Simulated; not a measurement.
# Magnetic state of VBr3 from several starts

A self-consistent run ends on one state, which hangs on the start. Several orders of VBr3 are therefore started and their energies compared.

Calculated with an electronic-structure code; PBE with U = 3.2 eV on V d; plane-wave spin-polarised DFT, collinear, PAW, self-consistent single point; PAW set soft_1.

**1. Starting point**

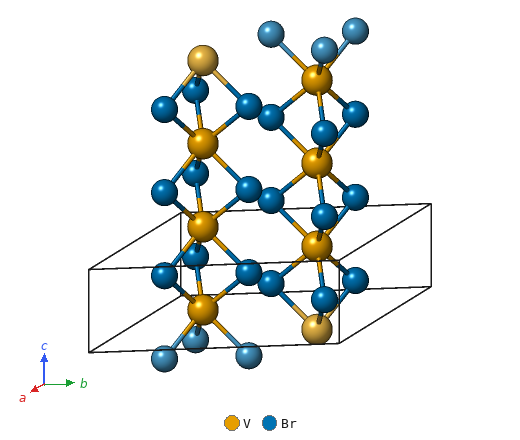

Start, viewed slightly off an axis; vanadium orange, bromine blue. 1×1×3 cells are drawn. Some periodic images of atoms are drawn too.

**2. Order 1, typed as ferro ++**

The density is converged from the given moments; the state reached depends on that start.

All moments start parallel, the simplest order.

input.yaml reads:

```yaml
crystal:
  lattice:
    - [9.9426835991, 0.0, 0.0]
    - [-4.9713417996, 8.6106165786, 0.0]
    - [0.0, 0.0, 3.363495]
  atoms:
    - { symbol: V, position: [0.66666667, 0.33333333, 0.25], spin: 2.0 }
    - { symbol: V, position: [0.33333333, 0.66666667, 0.75], spin: 2.0 }
    - { symbol: Br, position: [0.44195, 0.220975, 0.75] }
    - { symbol: Br, position: [0.779025, 0.220975, 0.75] }
    - { symbol: Br, position: [0.779025, 0.55805, 0.75] }
    - { symbol: Br, position: [0.55805, 0.779025, 0.25] }
    - { symbol: Br, position: [0.220975, 0.779025, 0.25] }
    - { symbol: Br, position: [0.220975, 0.44195, 0.25] }
magnetization:
  spin_polarized: true
kpoints:
  mp_grid: { grid: [4, 4, 8] }
hamiltonian:
  xc: pbe
  hubbard:
    sites: [{ species: V, l: d, u_eff: 3.2 }]
    projectors: ortho-atomic
  pseudopotentials: { kind: paw, paw: { folder: soft_1 } }
scf:
  occupations: { method: fermi_dirac, width: 0.05 }
checkpoint:
  write: ground.run
  compress: false
  write_wavefunctions: false
  write_every: 100000
```

Launch:

```sh
> dft run input.yaml --threads 4 --pin off --max-ram 15360MiB --backend cpu --events-out ev --progress --plain --runs-dir out
```

Numbers of over 12 decimals in the logs are rounded to 6 here.

The log of the run:

```text
Engine: dft, aarch64-unknown-linux-gnu
Pseudopotentials: kind: paw
Pseudopotential: V, paw, valence charge 13, recommended cutoff 420 eV (normal), soft_1/V.paw
Pseudopotential: Br, paw, valence charge 7, recommended cutoff 420 eV (normal), soft_1/Br.paw
Functional definition: PBE
  parameter kappa = 0.804
  parameter beta = 0.066725
  exchange = pbe_x(kappa = kappa, mu = beta*pi^2/3)
  correlation = pbe_c(beta = beta)
Crystal: 8 atoms, lattice volume = 287.958 Å³
Basis set: ecut = 420 eV, 5663 PW (Γ)
Bands: 44, of which v1, the nominal top of the filled ones, is band 34 counted from 1 (33 counted from 0)
Symmetry: 24 space group operations
Space group: P63/mmc (ITA 194), of the structure as read, at distance tolerance 6.6e-5 Å
Magnetic group: BNS 194.263 (UNI 1493), of the structure as read, at distance tolerance 6.6e-5 Å
k-points: 20 of 128
Non-local potential: V, projectors of the file, l = 0: 3, l = 1: 2, l = 2: 3, l = 3: 1
Non-local potential: Br, projectors of the file, l = 0: 2, l = 1: 2, l = 2: 2
PAW form: soft (Blöchl's): semilocal exchange-correlation on the pseudo side does not see the compensation charge
PAW one-centre angular grid: V, 590 points (default); XC on 64 Gauss nodes
PAW one-centre angular grid: Br, 110 points (default); XC on 64 Gauss nodes
Initial density: superposition of atomic densities (chi_scale 0.1, normalization cell, long waves kept (reshape's long-wave potential 0.20 eV rms))
Starting moments: Σ|m| = 4 μB on 2 of 8 sites
Initial wavefunctions: pseudopotential atomic-orbital guess
Functional: x = pbe(κ = 0.804, μ = 0.219515), c = pbe(β = 0.066725)
SCF iter   1: F=—  HF=-22528.991500 eV  |F-HF|=—  |Δ(HF+E_count)|=         —  Δρ=6.88e-2 (↑6.88e-2 ↓2.80e-2)  dr2=5.83e1  dr2_m=1.44e0  M=4.281 μB ∫|m|=7.255 μB  β_m=1.00  ethr=3.10e-3  ⟨swp⟩=7.6  Hψ=7246  notcnv=0
preconditioner: auto → none  [metal: Δε(μ)=0.014 eV  Ē_g=7.352 eV  σ=0.050 eV  W_gap=0.07  n_scr=44 (ndim 8)  ℏωp=15.8 eV  f_vac=0.185  D(μ)=7.95/eV (n_scr^D=50)  sad-step TF]
SCF iter   2: F=—  HF=-22525.747956 eV  |F-HF|=—  |Δ(HF+E_count)|=    3.24e0  Δρ=2.60e-2 (↑2.60e-2 ↓8.51e-3)  dr2=3.18e0  dr2_m=4.04e-1  M=4.000 μB ∫|m|=5.972 μB  β_m=0.30  ethr=3.10e-3  ⟨swp⟩=3.5  Hψ=4133  notcnv=0  defer=84
SCF iter   3: F=—  HF=-22525.217985 eV  |F-HF|=—  |Δ(HF+E_count)|=   5.30e-1  Δρ=1.72e-2 (↑1.72e-2 ↓4.62e-3)  dr2=6.60e-1  dr2_m=1.96e-1  M=4.000 μB ∫|m|=5.880 μB  β_m=0.30  ethr=3.10e-3  ⟨swp⟩=2.8  Hψ=3199  notcnv=0  defer=92
SCF iter   4: F=—  HF=-22525.358268 eV  |F-HF|=—  |Δ(HF+E_count)|=   1.40e-1  Δρ=8.02e-3 (↑8.02e-3 ↓3.75e-3)  dr2=9.03e-2  dr2_m=5.66e-2  M=4.000 μB ∫|m|=6.021 μB  β_m=1.00  ethr=9.70e-4  ⟨swp⟩=2.5  Hψ=3185  notcnv=0  defer=116
SCF iter   5: F=—  HF=-22525.543461 eV  |F-HF|=—  |Δ(HF+E_count)|=   1.85e-1  Δρ=2.89e-3 (↑2.89e-3 ↓1.13e-3)  dr2=5.18e-2  dr2_m=2.74e-3  M=4.000 μB ∫|m|=6.138 μB  β_m=1.00  ethr=1.33e-4  ⟨swp⟩=2.3  Hψ=3446  notcnv=0  defer=132
SCF iter   6: F=—  HF=-22525.604166 eV  |F-HF|=—  |Δ(HF+E_count)|=   6.07e-2  Δρ=1.67e-3 (↑1.67e-3 ↓3.58e-4)  dr2=1.02e-2  dr2_m=2.35e-3  M=4.000 μB ∫|m|=6.011 μB  β_m=0.30  ethr=7.61e-5  ⟨swp⟩=2.8  Hψ=2971  notcnv=0  defer=132
SCF iter   7: F=—  HF=-22525.646350 eV  |F-HF|=—  |Δ(HF+E_count)|=   4.22e-2  Δρ=1.52e-3 (↑1.52e-3 ↓2.15e-4)  dr2=7.48e-3  dr2_m=1.94e-3  M=4.000 μB ∫|m|=5.982 μB  β_m=0.30  ethr=1.49e-5  ⟨swp⟩=1.7  Hψ=1899  notcnv=0  defer=124
SCF iter   8: F=—  HF=-22525.669988 eV  |F-HF|=—  |Δ(HF+E_count)|=   2.36e-2  Δρ=8.39e-4 (↑5.62e-4 ↓8.39e-4)  dr2=5.84e-3  dr2_m=5.37e-4  M=4.000 μB ∫|m|=6.015 μB  β_m=0.30  ethr=1.10e-5  ⟨swp⟩=2.1  Hψ=3086  notcnv=0  defer=124
SCF iter   9: F=—  HF=-22525.683052 eV  |F-HF|=—  |Δ(HF+E_count)|=   1.31e-2  Δρ=6.82e-4 (↑6.82e-4 ↓4.95e-4)  dr2=9.84e-5  dr2_m=8.82e-4  M=4.000 μB ∫|m|=5.973 μB  β_m=0.30  ethr=8.58e-6  ⟨swp⟩=1.6  Hψ=1897  notcnv=0  defer=118
Mixer restart at iter 9: flushing history
spin-set hold released at iteration 9 (site moments contracting): the magnetisation degrees of freedom join the quasi-Newton model from the next iteration; the mixer history was flushed
[...]
SCF 1 converged in 17 iterations: F = -22525.704547 eV  dr2 = 8.61e-9
  greatest PAW one-centre occupation: 0.999 electrons in one spin orbital (limit 2), on the V atom at site 1 (counted from 0), in its partial waves of l = 0
Symmetry: 8 space group operations
k-points: 35 of 128
Initial density: read from a saved state, or passed on in memory by an earlier SCF of this step, an earlier step, the calling program or the single point that the run made first
Starting moments: Σ|m| = 4 μB on 2 of 8 sites; this step starts from the density that it was given
[...]
preconditioner: auto → Resta (q_TF=auto, 2.145 Å⁻¹)  ε∞=4.2  [insulator: Δε(μ)=1.505 eV  Ē_g=8.818 eV  σ=0.050 eV  W_gap=1.00  n_scr=44 (ndim 8)  ℏωp=15.8 eV  f_vac=0.223  D(μ)=0.00/eV (n_scr^D=0)  ε∞_Penn≈4.2  vacuum switching on, ρ_ref=5.6e-3 e/Å³]
spin=Collinear: Resta preconditioning applied to the charge; magnetization (m = ρ↑ − ρ↓) channel mixes plain (no charge-response kernel on spin).
[...]
SCF 2 converged in 8 iterations: F = -22526.366197 eV  dr2 = 3.26e-9
[...]
preconditioner: auto → Resta (q_TF=auto, 2.145 Å⁻¹)  ε∞=4.2  [insulator: Δε(μ)=1.466 eV  Ē_g=8.818 eV  σ=0.050 eV  W_gap=1.00  n_scr=44 (ndim 8)  ℏωp=15.8 eV  f_vac=0.223  D(μ)=0.00/eV (n_scr^D=0)  ε∞_Penn≈4.2  vacuum switching on, ρ_ref=5.6e-3 e/Å³]
spin=Collinear: Resta preconditioning applied to the charge; magnetization (m = ρ↑ − ρ↓) channel mixes plain (no charge-response kernel on spin).
[...]
SCF 3 converged in 9 iterations: F = -22526.366179 eV  dr2 = 6.49e-9
[...]
preconditioner: auto → Resta (q_TF=auto, 2.145 Å⁻¹)  ε∞=4.3  [insulator: Δε(μ)=0.445 eV  Ē_g=8.733 eV  σ=0.050 eV  W_gap=0.97  n_scr=44 (ndim 8)  ℏωp=15.8 eV  f_vac=0.223  D(μ)=0.08/eV (n_scr^D=0)  ε∞_Penn≈4.3  vacuum switching on, ρ_ref=5.5e-3 e/Å³]
spin=Collinear: Resta preconditioning applied to the charge; magnetization (m = ρ↑ − ρ↓) channel mixes plain (no charge-response kernel on spin).
[...]
preconditioner: auto → none  [metal: Δε(μ)=0.015 eV  Ē_g=8.381 eV  σ=0.050 eV  W_gap=0.08  n_scr=44 (ndim 8)  ℏωp=15.8 eV  f_vac=0.224  D(μ)=3.94/eV (n_scr^D=18)]
[...]
SCF 4 converged in 7 iterations: F = -22525.704547 eV  dr2 = 4.56e-9
[...]
eigensolver tolerance schedule: the retry pair's looser diagonalisation over-reported the residual by 56473.34 of it (diagonalisation noise at an unbounded share of the residual, at the tolerance the schedule requests for it); recorded, not acted on — ethr = c·dr2/N_el stays at c = 1.0e-1
preconditioner: auto → Resta (q_TF=auto, 2.145 Å⁻¹)  ε∞=4.4  [insulator: Δε(μ)=1.353 eV  Ē_g=8.499 eV  σ=0.050 eV  W_gap=1.00  n_scr=44 (ndim 8)  ℏωp=15.8 eV  f_vac=0.224  D(μ)=0.00/eV (n_scr^D=0)  ε∞_Penn≈4.4  vacuum switching on, ρ_ref=5.2e-3 e/Å³]
spin=Collinear: Resta preconditioning applied to the charge; magnetization (m = ρ↑ − ρ↓) channel mixes plain (no charge-response kernel on spin).
[...]
SCF 5 converged in 3 iterations: F = -22526.366197 eV  dr2 = 3.17e-10
Symmetry: 4 space group operations
k-points: 35 of 128 (time reversal used)
Initial wavefunctions: those read from a saved state, or passed on in memory by an earlier step or the calling program
[...]
spin=Collinear: Resta preconditioning applied to the charge; magnetization (m = ρ↑ − ρ↓) channel mixes plain (no charge-response kernel on spin).
[...]
SCF 6 converged in 11 iterations: F = -22526.369067 eV  dr2 = 2.07e-8
[...]
preconditioner: auto → Resta (q_TF=auto, 2.145 Å⁻¹)  ε∞=4.4  [insulator: Δε(μ)=1.381 eV  Ē_g=8.500 eV  σ=0.050 eV  W_gap=1.00  n_scr=44 (ndim 8)  ℏωp=15.8 eV  f_vac=0.224  D(μ)=0.00/eV (n_scr^D=0)  ε∞_Penn≈4.4  vacuum switching on, ρ_ref=5.2e-3 e/Å³]
spin=Collinear: Resta preconditioning applied to the charge; magnetization (m = ρ↑ − ρ↓) channel mixes plain (no charge-response kernel on spin).
[...]
SCF 7 converged in 2 iterations: F = -22526.369067 eV  dr2 = 8.97e-9
Symmetry: 2 space group operations
k-points: 50 of 128 (time reversal used)
iter 1 solved again at ethr=1.35e-11 eV; its pass at ethr=1.47e-6 eV (dr2=9.18e-9 eV) is discarded
SCF iter   1: F=—  HF=-22526.369067 eV  |F-HF|=—  |Δ(HF+E_count)|=         —  Δρ=1.78e-6 (↑1.78e-6 ↓1.49e-6)  dr2=8.97e-9  dr2_m=5.84e-9  M=4.000 μB ∫|m|=4.838 μB  ethr=1.35e-11  ⟨swp⟩=1.0  Hψ=22716  notcnv=0
spin=Collinear: Resta preconditioning applied to the charge; magnetization (m = ρ↑ − ρ↓) channel mixes plain (no charge-response kernel on spin).
SCF iter   2: F=—  HF=-22526.369066 eV  |F-HF|=—  |Δ(HF+E_count)|=   5.42e-7  Δρ=3.29e-5 (↑3.29e-5 ↓3.24e-5)  dr2=9.96e-6  dr2_m=1.91e-6  M=4.000 μB ∫|m|=4.838 μB  ethr=1.47e-6  ⟨swp⟩=1.0  Hψ=15361  notcnv=0
SCF iter   3: F=—  HF=-22526.369067 eV  |F-HF|=—  |Δ(HF+E_count)|=   7.74e-7  Δρ=6.52e-6 (↑6.08e-6 ↓6.52e-6)  dr2=6.69e-7  dr2_m=1.88e-8  M=4.000 μB ∫|m|=4.838 μB  ethr=1.97e-8  ⟨swp⟩=1.0  Hψ=12535  notcnv=0
SCF iter   4: F=-22526.369067 eV  HF=-22526.369067 eV  |F-HF|=1.24e-8  |Δ(HF+E_count)|=   2.04e-7  Δρ=1.48e-6 (↑1.48e-6 ↓8.70e-7)  dr2=1.68e-8  dr2_m=1.06e-9  M=4.000 μB ∫|m|=4.838 μB  ethr=1.47e-10  ⟨swp⟩=1.0  Hψ=11470  notcnv=0
an SCF along what the orbitals of the run's state read of its open shells (or to have them read: on a GPU, or by another smearing), with 22 of the crystal's symmetry operations given up (50 k-points in place of 20), reached no lower state that the run goes on to. This is no proof of a minimum
k-points: 50 of 128
iter 1 solved again at ethr=3.57e-11 eV; its pass at ethr=1.47e-6 eV (dr2=2.42e-8 eV) is discarded
SCF iter   1: F=—  HF=-22526.366198 eV  |F-HF|=—  |Δ(HF+E_count)|=         —  Δρ=3.03e-7 (↑3.03e-7 ↓2.02e-7)  dr2=6.58e-10  dr2_m=7.27e-11  M=4.000 μB ∫|m|=4.839 μB  ethr=3.57e-11  ⟨swp⟩=1.0  Hψ=48826  notcnv=0
spin=Collinear: Resta preconditioning applied to the charge; magnetization (m = ρ↑ − ρ↓) channel mixes plain (no charge-response kernel on spin).
SCF iter   2: F=—  HF=-22526.366208 eV  |F-HF|=—  |Δ(HF+E_count)|=   1.05e-5  Δρ=3.99e-5 (↑3.83e-5 ↓3.99e-5)  dr2=5.40e-5  dr2_m=1.99e-6  M=4.000 μB ∫|m|=4.839 μB  ethr=1.47e-6  ⟨swp⟩=1.0  Hψ=17016  notcnv=0
SCF iter   3: F=—  HF=-22526.366198 eV  |F-HF|=—  |Δ(HF+E_count)|=   1.04e-5  Δρ=7.74e-6 (↑7.68e-6 ↓7.74e-6)  dr2=1.05e-6  dr2_m=2.49e-8  M=4.000 μB ∫|m|=4.839 μB  ethr=8.49e-8  ⟨swp⟩=1.0  Hψ=11487  notcnv=0
SCF iter   4: F=-22526.366197 eV  HF=-22526.366197 eV  |F-HF|=2.27e-9  |Δ(HF+E_count)|=   2.91e-7  Δρ=9.05e-7 (↑9.05e-7 ↓5.88e-7)  dr2=4.62e-9  dr2_m=4.60e-10  M=4.000 μB ∫|m|=4.839 μB  ethr=1.47e-10  ⟨swp⟩=1.5  Hψ=10062  notcnv=0
SCF 8 converged in 4 iterations: F = -22526.366197 eV  dr2 = 4.62e-9
an SCF from an earlier converged SCF that another search, or another magnetic order, replaced, along what its orbitals showed of its open shells (or to have them read), with 20 of the crystal's symmetry operations given up (50 k-points in place of 20), reached no lower state that the run goes on to. This is no proof of a minimum
SCF converged after 2 iterations
Stability not told: the SCF's own minimisation came to no verdict on its close; the lowest value that the minimisation read is 4.6e-3 (residual 7.5e-5): no lower mode is shown, and none is ruled out
Magnetization: 4.0000 μB (36.0000 up, 32.0000 down)
Absolute magnetization: 4.8339 μB (∫|ρ↑−ρ↓|, with the PAW one-centre terms)
Spin contamination: 0.0995 ħ² per cell (⟨S²⟩ above its minimum at these occupations)
Per-site moments (μB) at R_I (Å): [(1.908265, 1.057506), (1.908265, 1.057506), (-0.051213, 1.057506), (-0.049424, 1.057506), (-0.052050, 1.057506), (-0.051213, 1.057506), (-0.052050, 1.057506), (-0.049424, 1.057506)]
Free energy (F): -22526.369067 eV
Harris-Foulkes:  -22526.369067 eV  (|F-HF|=3.02e-9)
Internal energy: -22526.369066 eV  (E = F + TS)
E sigma→0 (E₀):  -22526.369066 eV
Entropy (-TS):   -0.000000 eV (-0.000 meV/atom)
Fermi energy:    2.317823 eV
--- Per-component energies (eV) ---
  E_band       = -859.856271
  E_kinetic    = 1376.565857
  E_local      = -7674.709846  (includes V_loc(G=0)·N_el)
  E_nonlocal   = 473.966246
  E_hartree    = 3181.318701
  E_xc         = -1408.051687
  E_vxc        = -939.242276  (∫ρ·V_xc dr)
  E_hubbard    = 3.589196  (on-site DFT+U / exact-exchange correction)
  E_vhub       = -3.833578  (the Hubbard potential's part of the band-sum identity)
  E_paw        = -16133.976842  (= ΣΔE_a)
  E_vpaw       = -455.238432  (= ΣTr[D̂ρ^β])
  E_aug_tail   = 0.002092  (compensation charges beyond the density's cutoff)
  E_ewald      = -2345.072784
  E_smearing   = -0.000000  (= −TS)
  E_closure    = -0.000000  (closes the sum)
  Σ components = -22526.369067   (vs F -22526.369067, Δ=0.00e0)
--- Band table (eV; the first three rows and the last of 70) ---
  k-point 0 ↑: bands = [... 30 lower, 0.1711, 0.9013, 1.0189, 1.0872, 1.3946, 1.4107, 3.4563, 3.4614, ... 6 higher]
  k-point 1 ↑: bands = [... 30 lower, 0.1364, 0.6505, 0.7160, 1.1295, 1.4949, 1.5062, 3.3973, 3.4009, ... 6 higher]
  k-point 2 ↑: bands = [... 30 lower, 0.4114, 0.4185, 0.5768, 1.2137, 1.4061, 1.4126, 3.4046, 3.4047, ... 6 higher]
  k-point 34 ↓: bands = [... 30 lower, 1.0925, 1.0925, 4.2442, 4.2442, 5.0514, 5.0514, 5.4008, 5.4008, ... 6 higher]
Occupation matrices written to <dir>
```

The job ended after 12 min (4 threads of Arm Neoverse V1, shared host; peak memory 2.8 GiB).

Site moment by atom:

```
atom  site moment (μB)
  V1              1.91
  V2              1.91
 Br3             -0.05
 Br4             -0.05
 Br5             -0.05
 Br6             -0.05
 Br7             -0.05
 Br8             -0.05
```

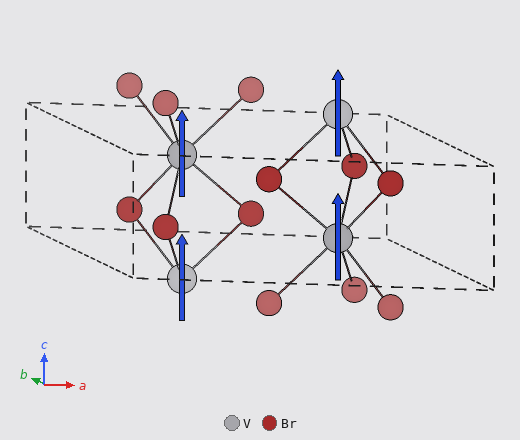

Site moment as arrows, the longest 1.91 μB. Up and down stand for the sign. Arrows give size and sign along the axis of quantisation, drawn up and down the page. Some periodic images of atoms are drawn too.

The run ends ferromagnetic, with moments up to 1.91 μB.

(Continued in part 2 of 2.)

[Logs and program files are shortened in this print: banners, set-up blocks, solver, clock and traceback lines can be left out without a mark of their own.]

[Logs are printed without paths, hosts, clocks, repeated set-up lines and the standing remarks that a program may print on its own settings, such as how far it seeks lower states.]

[Hosts, paths, dates, database ids (printed as entryN), source tags and the programs' standing remarks are cut or masked in the printed files.]

[Where a cell is said to come from a database of computed structures, the database is the Materials Project.]
